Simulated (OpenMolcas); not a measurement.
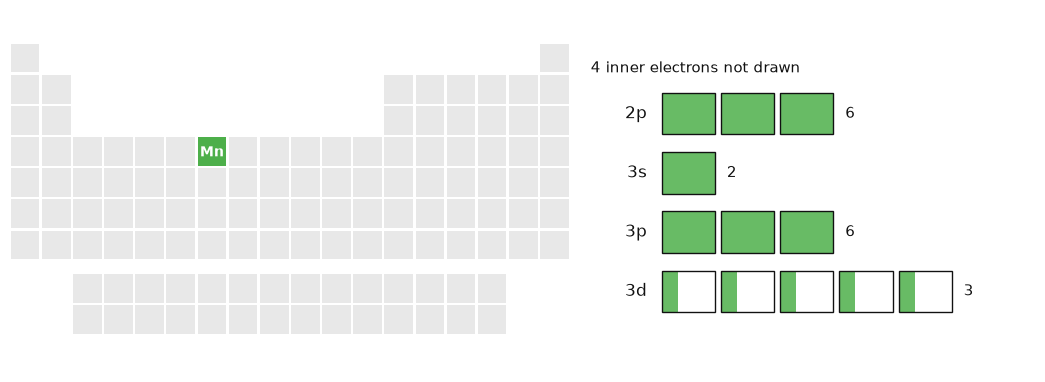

Left, the place of manganese in the periodic table; right, the outer shells of the leading configuration of the lowest level: a box for each of the 2l + 1 orbitals, shaded by the share of the shell that is filled, with the electron count at the right.

## Multiconfigurational calculation: Mn⁴⁺ (part 1 of 2)

Mn⁴⁺, among 5 point charges of −2.5 e at 1.82 Å, trigonal bipyramid (D3h), axial distortion 0.88, whose field is part of the energies. Computed at this level: state-averaged CASSCF, active space 3 electrons in the shell 3d, basis ANO-RCC-VDZP, DKH2 scalar Hamiltonian, spin-orbit coupling by RASSI with atomic mean-field integrals (OpenMolcas).

### Key numbers

- outcome: converged
- energy of the lowest spin-free term: −1168.91330 hartree
- energy of the lowest spin-orbit level: −1168.91586 hartree
- largest spread among components of a term: 0.0 cm⁻¹
- hardware: 1 thread of AMD EPYC (Zen 5), 128 GiB of memory available, shared host
- wall time: 6 s

### Notes

Without dynamic correlation the splittings between terms come out too large, often by 20 to 50 %. To bear in mind: point charges lack covalency, field too small at true ligand charges.

### The input
```
&GATEWAY
Coord
1

Mn 0.0 0.0 0.0
Basis=ANO-RCC-VDZP
Group=NoSym
NoMove
AngMom=0.0 0.0 0.0
AMFI
XField
5 Angstrom 0
1.820000 0.000000 0.000000 -2.500000
-0.910000 1.576166 0.000000 -2.500000
-0.910000 -1.576166 0.000000 -2.500000
0.000000 0.000000 1.601600 -2.500000
0.000000 0.000000 -1.601600 -2.500000
&SEWARD
&RASSCF
FileOrb=start.orb
Symmetry=1
Spin=4
nActEl=3 0 0
Inactive=9
Ras2=5
CIRoot=10 10 1
SDav=10
CIMx=300
Iter=120 100
PrWF=0.3
OrbListing=Nothing
MaxOrb=0
>>> COPY $Project.JobIph JOB001
&RASSCF
FileOrb=start.orb
Symmetry=1
Spin=2
nActEl=3 0 0
Inactive=9
Ras2=5
CIRoot=40 40 1
SDav=40
CIMx=300
Iter=120 100
PrWF=0.3
OrbListing=Nothing
MaxOrb=0
>>> COPY $Project.JobIph JOB002
&RASSI
NrOfJobIphs=2 10 40
1 2 3 4 5 6 7 8 9 10
1 2 3 4 5 6 7 8 9 10 11 12 13 14 15 16 17 18 19 20 21 22 23 24 25 26 27
28 29 30 31 32 33 34 35 36 37 38 39 40
IphNames
JOB001
JOB002
EJob
SpinOrbit
DIPRint=1.0
SOCoupling=1000.0
Subsets=2
Property=9
'ANGMOM' 1 'ANGMOM' 2 'ANGMOM' 3 'MLTPL  1' 1 'MLTPL  1' 2 'MLTPL  1' 3
'AMFI' 1 'AMFI' 2 'AMFI' 3
SOProperty=3
'ANGMOM' 1 'ANGMOM' 2 'ANGMOM' 3
```

The file start.orb holds starting orbitals from an earlier step. A driver script formed the levels outside the program, from RASSI's spin-orbit matrix and the active-space energies, averaged over the components of each term or state.

Launched with:
```bash
OMP_NUM_THREADS=1 MOLCAS_MEM=1689 MOLCAS_PROJECT=a pymolcas a.inp > a.log  # once for each step of the input, in one work folder
```

### Output (extracts)
```
--- SEWARD ---
Basis set label: MN.ANO-RCC...5S4P2D1F.

      Electronic valence basis set:
      ------------------
      Associated Effective Charge  25.000000 au
      Associated Actual Charge     25.000000 au
      Nuclear Model: Point charge

      Shell  nPrim  nBasis  Cartesian Spherical Contaminant
         s      21       5        X
         p      15       4        X
         d      10       2                 X
         f       6       1                 X
                  Relativistic Douglas-Kroll-Hess integrals:
                    - DKH order of Hamiltonian: 2
                    - DKH order of Properties : 0
                  Atomic mean-field integrals
--- RASSCF ---
Wave function specifications:
      -----------------------------

      Number of closed shell electrons          18
      Number of electrons in active shells       3
      Max number of holes in RAS1 space          0
      Max nr of electrons in RAS3 space          0
      Number of inactive orbitals                9
      Number of active orbitals                  5
      Number of secondary orbitals              20
      Spin quantum number                      1.5
      State symmetry                             1
Orbital specifications:
      -----------------------

      Symmetry species                           1
                                                 a
      Frozen orbitals                            0
      Inactive orbitals                          9
      Active orbitals                            5
      RAS1 orbitals                              0
      RAS2 orbitals                              5
      RAS3 orbitals                              0
      Secondary orbitals                        20
      Deleted orbitals                           0
      Number of basis functions                 34
      Number of CSFs                            10
      Number of root(s) required                10
      Iter CI   SX   CI       RASSCF       Energy    max ROT     max BLB   max BLB  Level Ln srch  Step   QN
          iter iter root      energy       change     param      element    value   shift minimum  type update
 Nr of preliminary CI iterations:   1
      Total energies have been shifted. Add                -1000.00 au
        1   1    9    0  -168.46549022    0.00E+00  -2.48E-01*   9  22 1 -6.36E-01*  0.12   0.00    SX    NO
        2   1    9    0  -168.85446906   -3.89E-01* -2.48E-02    7  20 1  1.95E-01*  0.38   0.00    SX    NO
        3   1    8    0  -168.86624134   -1.18E-02*  1.15E-02    9  22 1 -1.83E-02*  0.32   0.00    SX    NO
        4   1    8    0  -168.86679402   -5.53E-04* -1.99E-03    7  20 1  9.60E-03*  0.34   0.00    SX    NO
        5   1    7    0  -168.86682903   -3.50E-05*  5.53E-04    9  22 1 -1.76E-03*  0.33   0.82    QN   YES
        6   1    7    0  -168.86683153   -2.50E-06* -1.23E-04    8  10 1 -2.18E-04*  0.33   1.05    QN   YES
        7   1    6    0  -168.86683158   -4.56E-08* -5.53E-05    8  10 1 -7.12E-05   0.33   1.17    QN   YES
        8   1    5    0  -168.86683158   -4.76E-09  -1.85E-05    7  20 1 -1.08E-05   0.33   0.91    QN   YES
      Convergence after  8 iterations
        9   1    5    0  -168.86683158   -2.77E-10  -1.85E-05    8  21 1 -2.86E-06   0.33   0.91    QN   YES
      Natural orbitals and occupation numbers for root  1
      sym 1:   0.000000   1.000000   1.000000   0.000000   1.000000
      Natural orbitals and occupation numbers for root  2
      sym 1:   1.000000   1.000000   0.000000   1.000000   0.000000
      Natural orbitals and occupation numbers for root  3
      sym 1:   0.865406   1.000000   0.134594   0.134594   0.865406
::    RASSCF root number  1 Total energy:  -1168.91329648
::    RASSCF root number  2 Total energy:  -1168.91329648
::    RASSCF root number  3 Total energy:  -1168.91026542
::    RASSCF root number  4 Total energy:  -1168.91026542
::    RASSCF root number  5 Total energy:  -1168.89120711
::    RASSCF root number  6 Total energy:  -1168.87287047
::    RASSCF root number  7 Total energy:  -1168.87284492
::    RASSCF root number  8 Total energy:  -1168.80977064
::    RASSCF root number  9 Total energy:  -1168.80977064
::    RASSCF root number 10 Total energy:  -1168.76472822
--- RASSCF ---
Wave function specifications:
      -----------------------------

      Number of closed shell electrons          18
      Number of electrons in active shells       3
      Max number of holes in RAS1 space          0
      Max nr of electrons in RAS3 space          0
      Number of inactive orbitals                9
      Number of active orbitals                  5
      Number of secondary orbitals              20
      Spin quantum number                      0.5
      State symmetry                             1
Orbital specifications:
      -----------------------

      Symmetry species                           1
                                                 a
      Frozen orbitals                            0
      Inactive orbitals                          9
      Active orbitals                            5
      RAS1 orbitals                              0
      RAS2 orbitals                              5
      RAS3 orbitals                              0
      Secondary orbitals                        20
      Deleted orbitals                           0
      Number of basis functions                 34
      Number of CSFs                            40
      Number of root(s) required                40
      Iter CI   SX   CI       RASSCF       Energy    max ROT     max BLB   max BLB  Level Ln srch  Step   QN
          iter iter root      energy       change     param      element    value   shift minimum  type update
 Nr of preliminary CI iterations:   1
      Total energies have been shifted. Add                -1000.00 au
        1   1    8    0  -168.73396156    0.00E+00  -1.23E-02   10  23 1 -1.07E-02*  0.31   0.00    SX    NO
        2   1    8    0  -168.73478363   -8.22E-04* -1.11E-03    9  22 1 -1.10E-02*  0.30   0.00    SX    NO
        3   1    7    0  -168.73482449   -4.09E-05*  6.90E-04    8  21 1  1.07E-03*  0.30   0.00    SX    NO
        4   1    7    0  -168.73482700   -2.51E-06*  1.21E-04    9  22 1 -6.45E-04*  0.30   0.00    SX    NO
        5   1    6    0  -168.73482717   -1.70E-07*  3.56E-05    8  21 1  1.14E-04*  0.30   0.81    QN   YES
        6   1    4    0  -168.73482718   -1.30E-08* -3.20E-06    8  10 1  7.61E-06   0.30   1.04    QN   YES
        7   1    3    0  -168.73482718   -1.37E-10   6.99E-07    8  10 1  2.20E-06   0.30   1.20    QN   YES
      Convergence after  7 iterations
        8   1    3    0  -168.73482718   -8.41E-12   6.99E-07    8  10 1  3.21E-07   0.30   1.20    QN   YES
      Natural orbitals and occupation numbers for root  1
      sym 1:   0.616562   0.767235   0.773854   0.228787   0.613563
      Natural orbitals and occupation numbers for root  2
      sym 1:   0.613355   0.773854   0.767235   0.228788   0.616768
      Natural orbitals and occupation numbers for root  3
      sym 1:   0.212991   0.795131   1.121297   0.083307   0.787274
::    RASSCF root number  1 Total energy:  -1168.81746714
::    RASSCF root number  2 Total energy:  -1168.81746714
::    RASSCF root number  3 Total energy:  -1168.81651086
::    RASSCF root number  4 Total energy:  -1168.81651085
::    RASSCF root number  5 Total energy:  -1168.81574872
::    RASSCF root number  6 Total energy:  -1168.81574872
::    RASSCF root number  7 Total energy:  -1168.81442598
::    RASSCF root number  8 Total energy:  -1168.81429715
::    RASSCF root number  9 Total energy:  -1168.81007617
::    RASSCF root number 10 Total energy:  -1168.81007617
::    RASSCF root number 11 Total energy:  -1168.80228779
::    RASSCF root number 12 Total energy:  -1168.79616179
::    RASSCF root number 13 Total energy:  -1168.79616179
::    RASSCF root number 14 Total energy:  -1168.78935256
::    RASSCF root number 15 Total energy:  -1168.78071407
::    RASSCF root number 16 Total energy:  -1168.78071407
::    RASSCF root number 17 Total energy:  -1168.77798034
::    RASSCF root number 18 Total energy:  -1168.77798034
::    RASSCF root number 19 Total energy:  -1168.77104805
::    RASSCF root number 20 Total energy:  -1168.75813809
::    RASSCF root number 21 Total energy:  -1168.75813809
::    RASSCF root number 22 Total energy:  -1168.75788412
::    RASSCF root number 23 Total energy:  -1168.75783162
::    RASSCF root number 24 Total energy:  -1168.75540012
::    RASSCF root number 25 Total energy:  -1168.74088239
::    RASSCF root number 26 Total energy:  -1168.74088239
::    RASSCF root number 27 Total energy:  -1168.72826313
::    RASSCF root number 28 Total energy:  -1168.72826313
::    RASSCF root number 29 Total energy:  -1168.68565801
::    RASSCF root number 30 Total energy:  -1168.68548901
```

(Continued in part 2.)
